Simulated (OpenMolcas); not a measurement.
**SiH₃ (charge −1): single-point calculation**

The run: single-point calculation of SiH₃, charge −1. Method and program: MC-PDFT (tPBE)/cc-pVTZ (OpenMolcas 26.06).

The geometry comes from this level: PBE0-D4/def2-TZVPD.

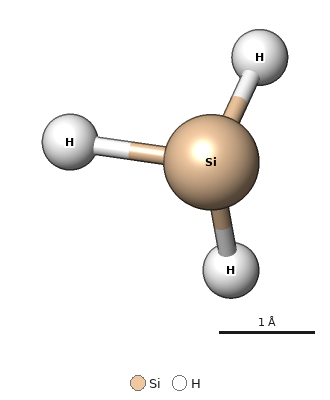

*The structure (ball-and-stick view, seen at a tilt).*

Bond lengths as drawn: H–Si 1.55 Å.

**Input file**
```
>>> EXPORT MOLCAS_PRINT=2

&GATEWAY
  BasLib = $CurrDir
  Coord = input.xyz
  Basis = cc-pVTZ
  Group = NoSym

&SEWARD

&RASSCF
  FileOrb = $CurrDir/step2.RasOrb
  Spin = 1
  Nactel = 8 0 0
  Inactive = 5
  Ras2 = 7
  OrbListing = Nothing

&MCPDFT
  KSDFT = T:PBE
```

**File input.xyz**
```
4

Si     0.539700    -0.050700    -0.300900
H      0.426600     0.622300     1.085900
H     -0.298500    -1.283700     0.106800
H     -0.667800     0.712200    -0.891800
```

Command:
```bash
export MOLCAS_MEM=1860
pymolcas step7.input > step7.log
```

**What the program printed**
```
--- Start Module: gateway ---

                                              &GATEWAY

                       available to each process: 1.9 GB of memory, 1 thread

 Basis Set     1 Label: SI.CC-PVTZ
 Basis set is read from library:.
 basistype.tbl is not found

 Basis Set     2 Label: H.CC-PVTZ
 Basis set is read from library:.
 basistype.tbl is not found

++    Symmetry information:
      ---------------------

                    Character Table for C1

                             E
                    a        1  x, y, xy, Rz, z, xz, Ry, yz, Rx, I
--

++    Basis set information:
      ----------------------

      Basis set label: SI.CC-PVTZ.........

      Electronic valence basis set:
      ------------------
      Associated Effective Charge  14.000000 au
      Associated Actual Charge     14.000000 au
      Nuclear Model: Point charge

      Shell  nPrim  nBasis  Cartesian Spherical Contaminant
         s      15       5        X
         p       9       4        X
         d       2       2                 X
         f       1       1                 X

      Basis set label: H.CC-PVTZ.........

      Electronic valence basis set:
      ------------------
      Associated Effective Charge   1.000000 au
      Associated Actual Charge      1.000000 au
      Nuclear Model: Point charge

      Shell  nPrim  nBasis  Cartesian Spherical Contaminant
         s       5       3        X
         p       2       2        X
         d       1       1                 X
--

++    Molecular structure info:
      -------------------------

                    ************************************************
                    **** Cartesian Coordinates / bohr, angstrom ****
                    ************************************************

     Center  Label                x              y              z                     x              y              z
        1      SI1              1.019885      -0.095809      -0.568619              0.539700      -0.050700      -0.300900
        2      H2               0.806157       1.175977       2.052054              0.426600       0.622300       1.085900
        3      H3              -0.564083      -2.425841       0.201823             -0.298500      -1.283700       0.106800
        4      H4              -1.261959       1.345863      -1.685258             -0.667800       0.712200      -0.891800

                    ***************************************
                    *    InterNuclear Distances / bohr    *
                    ***************************************

               1 SI1           2 H2            3 H3            4 H4
    1 SI1      0.000000
    2 H2       2.920795        0.000000
    3 H3       2.920888        4.274811        0.000000
    4 H4       2.920978        4.274747        4.274793        0.000000

                    *******************************************
                    *    InterNuclear Distances / angstrom    *
                    *******************************************

               1 SI1           2 H2            3 H3            4 H4
    1 SI1      0.000000
    2 H2       1.545618        0.000000
    3 H3       1.545667        2.262132        0.000000
    4 H4       1.545715        2.262099        2.262123        0.000000

                    **************************************
                    *    Valence Bond Angles / degree    *
                    **************************************
                          Atom centers                 Phi
                      2 H2       1 SI1      3 H3        94.07
                      2 H2       1 SI1      4 H4        94.07
                      3 H3       1 SI1      4 H4        94.07
--

            Nuclear Potential Energy             15.08098368 au

--- Stop Module: gateway /rc=_RC_ALL_IS_WELL_ ---

--- Start Module: seward ---

                                              &SEWARD

                       available to each process: 1.9 GB of memory, 1 thread

               SEWARD will generate:
                  Multipole Moment integrals up to order  2
                  Kinetic Energy integrals
                  Nuclear Attraction integrals (point charge)
                  One-Electron Hamiltonian integrals
                  Velocity integrals
                  Orbital angular momentum around (  0.8873  -0.0833  -0.4947 )
                  Velocity quadrupole around (  0.8873  -0.0833  -0.4947 )
                  Two-Electron Repulsion integrals

                   Integrals are discarded if absolute value <: 1.00E-14
                   Integral cutoff threshold is set to       <: 1.00E-16

            Nuclear Potential Energy             15.08098368 au

      Basis set specifications :
      Symmetry species         a
      Basis functions           76

--- Stop Module: seward /rc=_RC_ALL_IS_WELL_ ---
--- Module seward spent 1 second ---

--- Start Module: rasscf ---

                                              &RASSCF

                       available to each process: 1.9 GB of memory, 1 thread

      Header of the ONEINT file:
      --------------------------

      OrdInt status: non-squared

      Cartesian coordinates in angstrom:
      -----------------------------------------------------
      No.  Label        X            Y            Z
      -----------------------------------------------------
       1   SI1        0.53970000  -0.05070000  -0.30090000
       2   H2         0.42660000   0.62230000   1.08590000
       3   H3        -0.29850000  -1.28370000   0.10680000
       4   H4        -0.66780000   0.71220000  -0.89180000
      -----------------------------------------------------
      Nuclear repulsion energy =   15.08098368

++    Wave function specifications:
      -----------------------------

      Number of closed shell electrons          10
      Number of electrons in active shells       8
      Max number of holes in RAS1 space          0
      Max nr of electrons in RAS3 space          0
      Number of inactive orbitals                5
      Number of active orbitals                  7
      Number of secondary orbitals              64
      Spin quantum number                      0.0
      State symmetry                             1
--

++    Orbital specifications:
      -----------------------

      Symmetry species                           1
                                                 a
      Frozen orbitals                            0
      Inactive orbitals                          5
      Active orbitals                            7
      RAS1 orbitals                              0
      RAS2 orbitals                              7
      RAS3 orbitals                              0
      Secondary orbitals                        64
      Deleted orbitals                           0
      Number of basis functions                 76
--

++    CI expansion specifications:
      ----------------------------

      Number of CSFs                           490
      Number of spin combinations              630
      Number of determinants                  1225
      Number of root(s) required                 1
      Root chosen for geometry opt.              1
      CI root used                               1

      highest root included in the CI            1
      max. size of the explicit Hamiltonian    200
--

++    Optimization specifications:
      ----------------------------

      RASSCF algorithm: Conventional
      Maximum number of macro iterations       200
      Maximum number of SX iterations          100
      Threshold for RASSCF energy            1.000E-08
      Threshold for max MO rotation          1.000E-01
      Threshold for max BLB element          1.000E-04
      Level shift parameter                  5.000E-01
      Make Quasi-Newton update
--

      The MO-coefficients are taken from the file:
      step2.RasOrb
      Title: RASSCF average (pseudo-natural) orbitals

      Total molecular charge   -1.00

      ************************************************************************************************************************
      *                                            Wave function control section                                             *
      ************************************************************************************************************************

                                         RASSCF iterations: Energy and convergence statistics
                                         ----------------------------------------------------

          iter iter root      energy       change     param      element    value   shift minimum  type update hh:mm:ss
 Nr of preliminary CI iterations:   3
        1   1    5    1  -290.68401657    0.00E+00   1.69E-04    9  47 1  4.13E-05   0.00   0.00    SX    NO    0:00:00
        2   1    4    1  -290.68401659   -1.49E-08*  6.89E-05    6  21 1  8.01E-06   0.00   0.00    SX    NO    0:00:00
        3   1    4    1  -290.68401659   -2.76E-09  -3.98E-05    6  21 1  3.95E-06   0.00   0.00    SX    NO    0:00:00
        4   4    5    1  -290.68401693   -3.38E-07* -1.02E-04    9  47 1 -2.93E-05   0.00   0.00    SX    NO    0:00:00
        5   1    4    1  -290.68401693   -4.80E-09   4.74E-05    6  21 1 -3.80E-06   0.00   1.43    QN   YES    0:00:00
      Convergence after  5 iterations
        6   3    4    1  -290.68401694   -2.17E-09   4.74E-05    9  47 1 -6.37E-06   0.00   1.43    QN   YES    0:00:00

      ************************************************************************************************************************
                                                      Wave function printout:
                       occupation of active orbitals, and spin coupling of open shells (u,d: Spin up or down)
      ************************************************************************************************************************

      Note: transformation to natural orbitals
      has been made, which may change the order of the CSFs.

      printout of CI-coefficients larger than  0.05 for root  1
      energy=    -290.684017
      conf/sym  1111111     Coeff  Weight
             1  2222000   0.98232 0.96494
            71  2202200  -0.06474 0.00419
           117  u2d2u0d  -0.06389 0.00408
           134  2022020  -0.06469 0.00419
           159  ud220ud  -0.06396 0.00409

      Natural orbitals and occupation numbers for root  1
      sym 1:   1.982982   1.975036   1.975033   1.995999   0.024306   0.024303   0.022341

      ************************************************************************************************************************
      *                                                    Final results                                                     *
      ************************************************************************************************************************

++    Final optimization conditions:
      ------------------------------

      Average CI energy                            -290.68401694
      RASSCF energy for state  1                   -290.68401694
      Super-CI energy                                -0.00000000
      RASSCF energy change                            0.00000000
      Max change in MO coefficients              -1.517E-04
      Max non-diagonal density matrix element     4.744E-05
      Maximum BLB matrix element                 -6.369E-06
      (orbital pair   9,  47 in symmetry   1)
      Norm of electronic gradient            1.384E-05
--

      Final state energy(ies):
      ------------------------

::    RASSCF root number  1 Total energy:   -290.68401694
      Von Neumann Entropy (Root   1) =  0.27797

      Mulliken population analysis for root number:  1
      -----------------------------------------------

++    Molecular charges:
      ------------------

      Mulliken charges per centre
      ---------------------------

                SI1     H2      H3      H4
      Total   14.4062  1.1979  1.1979  1.1979

      N-E     -0.4062 -0.1979 -0.1979 -0.1979

      Total electronic charge=   18.000000

      Total            charge=   -1.000000
--

      Expectation values of various properties for root number:  1
      -----------------------------------------------------------

++    Molecular properties:
      ---------------------

      Charge (e):
                      =   -1.0000
      Dipole Moment (debye):
      Origin of the operator (angstrom)=    0.4695   -0.0441   -0.2618
                   X= -4.9815E-02               Y=  4.6697E-03               Z=  2.8128E-02           Total=  5.7398E-02
      Center of Charge (angstrom)
                     X=    0.47988843               Y=   -0.04507591               Z=   -0.26762700
      Quadrupole Moment (debye*angstrom):
      Origin of the operator (angstrom)=    0.4695   -0.0441   -0.2618
                  XX= -2.4903E+01              XY=  2.5250E-01              XZ=  1.4974E+00              YY= -2.2241E+01
                  YZ= -1.4059E-01              ZZ= -2.3052E+01
      In traceless form (debye*angstrom)
                  XX= -2.2565E+00              XY=  3.7875E-01              XZ=  2.2462E+00              YY=  1.7366E+00
                  YZ= -2.1088E-01              ZZ=  5.1995E-01
--

      Average orbitals are written to the RASORB file
      Natural orbitals for root   1 are written to the RASORB.1 file
      Spin density orbitals for root   1 are written to the SPDORB.1 file

--- Stop Module: rasscf /rc=_RC_ALL_IS_WELL_ ---
--- Module rasscf spent 1 second ---

--- Start Module: mcpdft ---

                                              &MCPDFT

                       available to each process: 1.9 GB of memory, 1 thread

 ###############################################################################
 ###    WARNING: Deprecation warning: KSDF should be replaced                ###
 ###    with FUNC keyword                                                    ###
 ###############################################################################

++    Wave function specifications:
      -----------------------------

      Number of closed shell electrons          10
      Number of electrons in active shells       8
      Max number of holes in RAS1 space          0
      Max nr of electrons in RAS3 space          0
      Number of inactive orbitals                5
      Number of active orbitals                  7
      Number of secondary orbitals              64
      Spin quantum number                      0.0
      State symmetry                             1
      Number of CSFs                           490
      Number of RASSCF root(s) available         1
--

++    Orbital specifications:
      -----------------------

      Symmetry species                           1
                                                 a
      Frozen orbitals                            0
      Inactive orbitals                          5
      Active orbitals                            7
      RAS1 orbitals                              0
      RAS2 orbitals                              7
      RAS3 orbitals                              0
      Secondary orbitals                        64
      Deleted orbitals                           0
      Number of basis functions                 76
--

++    MCPDFT specifications:
      ----------------------

      Cholesky decomposition                     Off
      Type of calculation                        MC-PDFT
      On-Top Functional                          T:PBE
      Exchange scaling factor                    1.00
      Correlation scaling factor                 1.00
      Wave function energy weight                0.00
--

      Numerical integration parameters
      --------------------------------
      Radial quadrature type:                         MHL
      Size of radial grid:                            75
      Lebedev angular grid:                           29
      Angular grid pruned with the crowding factor:  3.00E+00
                                 and fading factor:  6.00E+00
      Screening threshold for integral computation:   1.00E-11
      Radial quadrature accuracy:                     1.00E-25
      Maximum batch size:                             128
      AO values are stored on disk

++    DFT functional specifications:
      ------------------------------
      Using Libxc version: 6.2.2
      Please cite the following reference:
      S. Lehtola, C. Steigemann, M. J.T. Oliveira, and M. A.L. Marques.,  SoftwareX 7, 1–5 (2018) doi:10.1016/j.softx.2017.11.002

      * Perdew, Burke & Ernzerhof
        - J. P. Perdew, K. Burke, and M. Ernzerhof.,  Phys. Rev. Lett. 77, 3865 (1996) doi:10.1103/PhysRevLett.77.3865
        - J. P. Perdew, K. Burke, and M. Ernzerhof.,  Phys. Rev. Lett. 78, 1396 (1997) doi:10.1103/PhysRevLett.78.1396
      * Perdew, Burke & Ernzerhof
        - J. P. Perdew, K. Burke, and M. Ernzerhof.,  Phys. Rev. Lett. 77, 3865 (1996) doi:10.1103/PhysRevLett.77.3865
        - J. P. Perdew, K. Burke, and M. Ernzerhof.,  Phys. Rev. Lett. 78, 1396 (1997) doi:10.1103/PhysRevLett.78.1396
--
   File JOBOLD not found -- use JOBIPH.
      The MO-coefficients are taken from the file:
      JOBIPH
 Reference MC-SCF energies taken from JOBIPH

++    MC-PDFT RESULTS, STATE 0001
      ---------------------------

      MCSCF reference energy                                             -290.68401694

      Integrated total density:                                                 18.000
      Integrated alpha density before functional transformation:                 9.000
      Integrated  beta density before functional transformation:                 9.000
      Integrated alpha density  after functional transformation:                10.063
      Integrated  beta density  after functional transformation:                 7.937
      Integrated alpha tau     before functional transformation:                 0.000
      Integrated  beta tau     before functional transformation:                 0.000
      Integrated alpha tau      after functional transformation:                 0.000
      Integrated  beta tau      after functional transformation:                 0.000
      NOTE:
      Densities after transformation are intermediate quantities
      and should not be interpreted as real spin densities

      Exchange energy scaling factor                                          1.000000
      Correlation energy scaling factor                                       1.000000

      Integrated alpha exchange energy                                      -11.173307
      Integrated beta  exchange energy                                      -10.283828
      Integrated  correlation   energy                                       -0.604975

      Nuclear Repulsion energy                                             15.08098368
      CASSCF contribution energy                                         -269.05231334
      On-top energy                                                       -22.06211028

      Total MCPDFT energy for state   1                                  -291.11442362
--

::    MCPDFT root number  1 Total energy:   -291.11442362

--- Stop Module: mcpdft /rc=_RC_ALL_IS_WELL_ ---

.##################.
.# Happy landing! #.
.##################.

    Timing: Wall=3.32 User=2.60 System=0.72
```

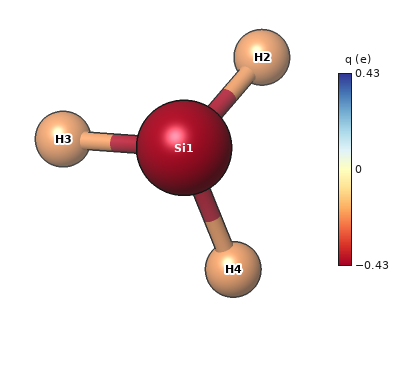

*Mulliken charges, as the colour of each atom (ball-and-stick view, seen on its broad side; atoms are numbered from 1 in the order of the input).*

By element: Si −0.41 and H −0.20 e.

**Results in brief**

- outcome: converged
- total energy: −291.114424 hartree
- basis functions: 76
- hardware: 1 thread of Intel Xeon (Granite Rapids), 64 GiB of memory available, shared host
- wall time: 3.6 s
- peak memory: 0.43 GiB
